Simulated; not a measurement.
## AlGa3N4: single-point calculation

AlGa3N4 (P-43m, 8 atoms in the cell), computed with DFT PBE, scalar-relativistic, plane waves, PAW, PAW set soft_1, no spin polarisation.

The structure derives from a Materials Project entry. Figures and captions count atoms from 1; the log counts them from 0 in places.

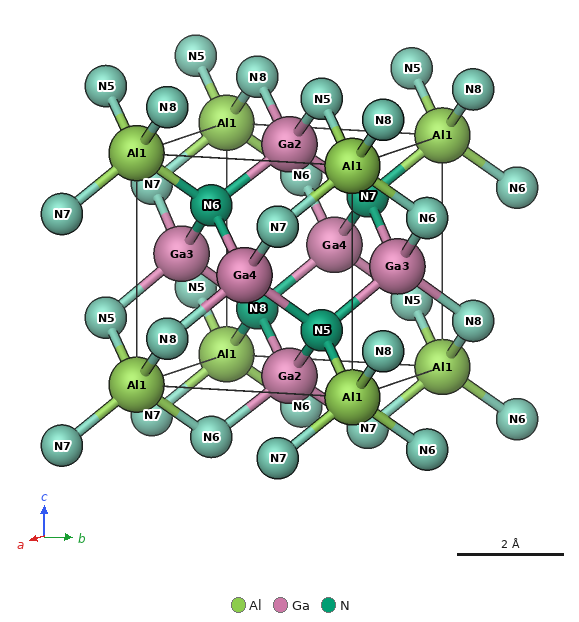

Figure 1. The structure as given in the input (ball-and-stick view of the cell of the calculation, seen slightly off an axis; neighbours outside the cell are drawn fainter; atoms are numbered from 1 in the order of the input). An atom can appear more than once, as a periodic image.

The input:
```yaml
crystal:
  lattice:
    - [4.4298249264, 0.0, 0.0]
    - [0.0, 4.4298249264, 0.0]
    - [0.0, 0.0, 4.4298249264]
  atoms:
    - { symbol: Al, position: [0.0, 0.0, 0.0] }
    - { symbol: Ga, position: [0.5, 0.5, 0.0] }
    - { symbol: Ga, position: [0.5, 0.0, 0.5] }
    - { symbol: Ga, position: [0.0, 0.5, 0.5] }
    - { symbol: "N", position: [0.755779768, 0.755779768, 0.244220232] }
    - { symbol: "N", position: [0.755779768, 0.244220232, 0.755779768] }
    - { symbol: "N", position: [0.244220232, 0.755779768, 0.755779768] }
    - { symbol: "N", position: [0.244220232, 0.244220232, 0.244220232] }
basis:
  ecutwfc: 520.0
kpoints:
  mp_grid: { grid: [8, 8, 8] }
hamiltonian:
  xc: pbe
  pseudopotentials: { kind: paw, paw: { folder: soft_1 } }
scf:
  occupations: { method: gaussian, width: 0.05 }
output:
  forces: true
  stress: true
  eigenvalues: true
  write_density: true
  write_potential: true
  elf: true
  volumetric_format: npy
```

Run on 2 threads of Arm Neoverse N1, 98 GiB of memory available, shared host.

Run as:
```bash
dft run input.yaml --threads 2 --pin off --max-ram 4096MiB --backend cpu --events-out ev --progress --plain --runs-dir out
```

Log:
```
Engine: dft, aarch64-unknown-linux-gnu
Pseudopotentials: kind: paw
Pseudopotential: Al, paw, valence charge 3, recommended cutoff 420 eV (normal), [file]
Pseudopotential: Ga, paw, valence charge 13, recommended cutoff 420 eV (normal), [file]
Pseudopotential: N, paw, valence charge 5, recommended cutoff 420 eV (normal), [file]
Functional definition: PBE
  parameter kappa = 0.804
  parameter beta = 0.06672455060314922
  exchange = pbe_x(kappa = kappa, mu = beta*pi^2/3)
  correlation = pbe_c(beta = beta)
Crystal: 8 atoms, lattice volume = 86.928 Å³
Basis set: ecut = 520 eV, 2325 PW (Γ), exchange–correlation on 72×72×72 points (8 copies of the dense FFT grid, shifted against one another)
Bands: 39, of which v1, the nominal top of the filled ones, is band 31 counted from 1 (30 counted from 0)
Symmetry: 24 space group operations
Space group: P-43m (ITA 215), of the structure as read, at distance tolerance 4.4e-5 Å
k-points: 35 of 512 (time reversal used)
Non-local potential: Al, projectors of the file, l = 0: 2, l = 1: 2, l = 2: 1
Non-local potential: Ga, projectors of the file, l = 0: 2, l = 1: 2, l = 2: 3, l = 3: 1
Non-local potential: N, projectors of the file, l = 0: 2, l = 1: 2, l = 2: 1
PAW form: soft (Blöchl's): semilocal exchange-correlation on the pseudo side does not see the compensation charge
PAW one-centre angular grid: Al, 110 points (default); XC on 64 Gauss nodes
PAW one-centre angular grid: Ga, 590 points (default); XC on 64 Gauss nodes
PAW one-centre angular grid: N, 110 points (default); XC on 64 Gauss nodes
Initial density: superposition of atomic densities (chi_scale 0.1, normalization cell, long waves kept (reshape's long-wave potential 0.04 eV rms))
Initial wavefunctions: pseudopotential atomic-orbital guess
Functional: x = pbe(κ = 0.804, μ = 0.2195149727645171), c = pbe(β = 0.06672455060314922)
SCF iter   1: F=—  HF=-13431.334863 eV  |F-HF|=—  |Δ(HF+E_count)|=         —  Δρ=1.24e-1  dr2=1.24e1  ethr=3.10e-3  ⟨swp⟩=6.4  Hψ=5128  notcnv=0
preconditioner: auto → Resta (q_TF=auto, 2.579 Å⁻¹)  ε∞=4.4  [insulator: Δε(μ)=3.464 eV  Ē_g=16.923 eV  σ=0.050 eV  W_gap=1.00  n_scr=26 (ndim 8)  ℏωp=31.4 eV  f_vac=0.000  D(μ)=0.00/eV (n_scr^D=0)  ε∞_Penn≈4.4]
SCF iter   2: F=—  HF=-13428.041847 eV  |F-HF|=—  |Δ(HF+E_count)|=    3.29e0  Δρ=4.88e-2  dr2=1.15e0  ethr=3.10e-3  ⟨swp⟩=2.9  Hψ=2997  notcnv=0  defer=125
SCF iter   3: F=—  HF=-13427.825000 eV  |F-HF|=—  |Δ(HF+E_count)|=   2.17e-1  Δρ=2.02e-2  dr2=2.43e-1  ethr=1.86e-3  ⟨swp⟩=2.0  Hψ=1402  notcnv=0  defer=125
SCF iter   4: F=—  HF=-13427.794574 eV  |F-HF|=—  |Δ(HF+E_count)|=   3.04e-2  Δρ=2.88e-3  dr2=7.62e-3  ethr=3.92e-4  ⟨swp⟩=3.0  Hψ=2477  notcnv=0  defer=125
SCF iter   5: F=—  HF=-13427.794969 eV  |F-HF|=—  |Δ(HF+E_count)|=   3.95e-4  Δρ=2.82e-3  dr2=3.25e-3  ethr=1.23e-5  ⟨swp⟩=2.0  Hψ=2473  notcnv=0  defer=125
SCF iter   6: F=—  HF=-13427.795750 eV  |F-HF|=—  |Δ(HF+E_count)|=   7.81e-4  Δρ=9.09e-4  dr2=4.01e-4  ethr=5.24e-6  ⟨swp⟩=2.1  Hψ=2011  notcnv=0  defer=125
SCF iter   7: F=—  HF=-13427.795903 eV  |F-HF|=—  |Δ(HF+E_count)|=   1.53e-4  Δρ=1.65e-4  dr2=1.81e-5  ethr=6.48e-7  ⟨swp⟩=2.0  Hψ=2163  notcnv=0  defer=125
SCF iter   8: F=—  HF=-13427.795897 eV  |F-HF|=—  |Δ(HF+E_count)|=   6.21e-6  Δρ=2.45e-5  dr2=3.41e-7  ethr=2.91e-8  ⟨swp⟩=2.0  Hψ=2446  notcnv=0  defer=125
SCF iter   9: F=-13427.795897 eV  HF=-13427.795897 eV  |F-HF|=1.76e-9  |Δ(HF+E_count)|=   3.45e-7  Δρ=2.76e-6  dr2=3.18e-9  ethr=1.61e-10  ⟨swp⟩=14.5  Hψ=9990  notcnv=0
SCF 1 converged in 9 iterations: F = -13427.795897 eV  dr2 = 3.18e-9
  greatest PAW one-centre occupation: 0.995 electrons in one spin orbital (limit 2), on the Ga atom at site 1 (counted from 0), in its partial waves of l = 2
```

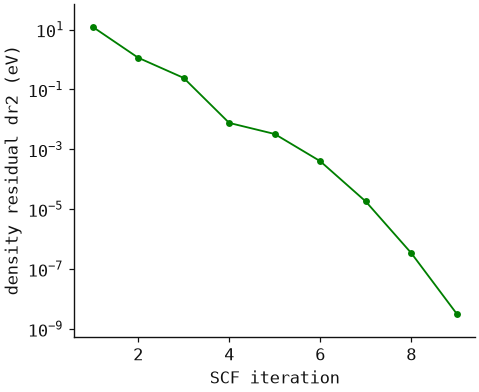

Figure 2. Convergence of the self-consistent field: density residual dr2 against the SCF iteration. The residual falls at every step.

```
SCF converged after 9 iterations
Free energy (F): -13427.795897 eV
Harris-Foulkes:  -13427.795897 eV  (|F-HF|=1.76e-9)
Internal energy: -13427.795897 eV  (E = F + TS)
E sigma→0 (E₀):  -13427.795897 eV
Fermi energy:    10.641224 eV
--- Per-component energies (eV) ---
  E_band       = 8.109672
  E_kinetic    = 883.493905
  E_local      = -4825.040397  (includes V_loc(G=0)·N_el)
  E_nonlocal   = -117.742762
  E_hartree    = 2952.021691
  E_xc         = -467.577685
  E_vxc        = -501.895214  (∫ρ·V_xc dr)
  E_paw        = -6973.126020  (= ΣΔE_a)
  E_vpaw       = -1334.751454  (= ΣTr[D̂ρ^β])
  E_aug_tail   = -0.000071  (compensation charges beyond the density's cutoff)
  E_ewald      = -4879.824560
  E_smearing   = -0.000000  (= −TS)
  E_closure    = 0.000000  (closes the sum)
  Σ components = -13427.795897   (vs F -13427.795897, Δ=0.00e0)
--- Forces (eV/Å), atoms counted from 1 ---
  atom   1  Al    -0.00000000     0.00000000    -0.00000000
  atom   2  Ga     0.00000000    -0.00000000     0.00000000
  atom   3  Ga     0.00000000    -0.00000000     0.00000000
  atom   4  Ga     0.00000000     0.00000000    -0.00000000
  atom   5  N     -0.00078026    -0.00078026     0.00078026
  atom   6  N     -0.00078026     0.00078026    -0.00078026
  atom   7  N      0.00078026    -0.00078026    -0.00078026
  atom   8  N      0.00078026     0.00078026     0.00078026
  max |Σ_I F_I| component: 2.11e-16 eV/Å
--- Stress (GPa, compression-positive) ---
       10.926560      -0.000000       0.000000
       -0.000000      10.926560      -0.000000
        0.000000      -0.000000      10.926560
  P = ⅓ Tr σ = 10.9266 GPa (109.266 kbar)
--- Band table (eV; the first three rows and the last of 35) ---
  k-point 0: bands = ["-6.5018", "-5.1596", "-5.1596", "-5.1596", "-3.8311", "-3.8046", "-3.8046", "-3.8046", "-3.7216", "-3.7216", "-3.5755", "-3.5755", "-3.5755", "-3.5376", "-3.5376", "-3.4705", "-2.0982", "-2.0982", "-2.0982", "3.2683", "3.2683", "4.0417", "6.8578", "6.8578", "6.8578", "6.8712", "6.8712", "6.8712", "9.3761", "9.3761", "9.3761", "11.9053", "12.8670", "12.8670", "12.8670", "16.0641", "16.0641", "18.0743", "20.4399"]
  k-point 1: bands = ["-6.4362", "-5.1819", "-5.1606", "-5.1606", "-3.8289", "-3.8029", "-3.8029", "-3.7898", "-3.7189", "-3.7133", "-3.5946", "-3.5946", "-3.5749", "-3.5449", "-3.5375", "-3.4762", "-2.2733", "-2.0620", "-2.0620", "3.3357", "3.4503", "4.1499", "6.6881", "6.6956", "6.6956", "6.7295", "6.9460", "6.9460", "8.9409", "9.2705", "9.2705", "12.3533", "13.0518", "13.2099", "13.2099", "16.1951", "16.3545", "18.2360", "20.1196"]
  k-point 2: bands = ["-6.2500", "-5.2586", "-5.1632", "-5.1632", "-3.8142", "-3.7955", "-3.7955", "-3.7552", "-3.7070", "-3.6917", "-3.6414", "-3.6414", "-3.5726", "-3.5632", "-3.5374", "-3.4921", "-2.6820", "-1.9758", "-1.9758", "3.5256", "3.8129", "4.5354", "6.2388", "6.3345", "6.3345", "6.4111", "7.1794", "7.1794", "8.0846", "8.9674", "8.9674", "13.2082", "13.5691", "14.0874", "14.0874", "16.5183", "17.0889", "18.5648", "19.4795"]
  k-point 34: bands = ["-5.5234", "-5.3198", "-5.3198", "-5.3198", "-3.8136", "-3.8136", "-3.8136", "-3.7353", "-3.7353", "-3.6178", "-3.6178", "-3.6178", "-3.5051", "-3.5051", "-3.5051", "-2.6354", "-2.6354", "-2.6354", "-2.1522", "2.3689", "2.3689", "2.3689", "2.9690", "8.3467", "8.3467", "8.3467", "8.6299", "8.6299", "8.6988", "8.6988", "8.6988", "14.5738", "14.5738", "14.5738", "15.8159", "18.5362", "18.5362", "18.5362", "18.9892"]
```

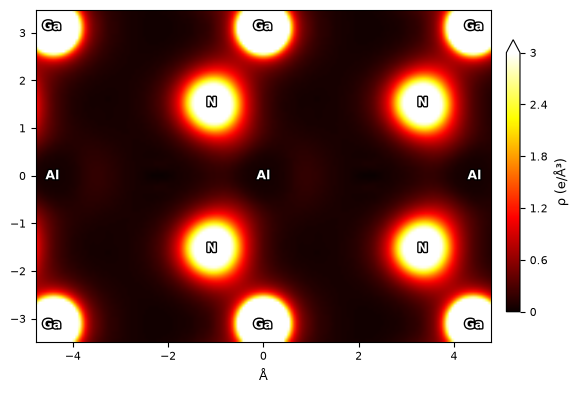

Figure 3. Valence electron density on the (011) plane of the conventional cell. Al–N (1.87 Å): the density is about 0.72 e/Å³ at the midpoint. Ga–N (1.93 Å): the density is about 0.75 e/Å³ at the midpoint. The density dies away to nearly zero in the voids. The fields are those of the smooth PAW valence density.

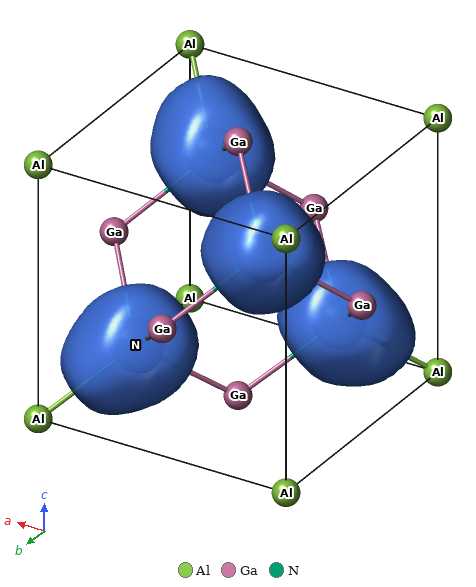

Figure 4. Isosurface of the electron localisation function at 0.65 (blue), seen at an oblique angle. Core shells and regions of very low density are left out. Sticks mark near contacts. The outline is the cell set on symmetry axes. Along the contacts the grid gives the following. Ga–N (1.93 Å): the ELF is about 0.45 at the midpoint.

Key numbers:

| quantity | value |
| --- | --- |
| outcome | converged |
| space group (tolerance 0.01 Å) | P-43m (215) |
| electrons treated | 62 |
| free energy | −13427.7959 eV |
| Fermi energy | 10.641 eV |
| gap on the k-point mesh | 2.53 eV |
| pressure | 10.93 GPa |
| largest force (length of the vector) | 0.001 eV/Å |
| wall time | 22 s (CPU time 42 s) |
| peak memory | 0.42 GiB |

Remarks:

The cell is under a pressure of 10.9 GPa at this level, so it is not at its equilibrium volume.
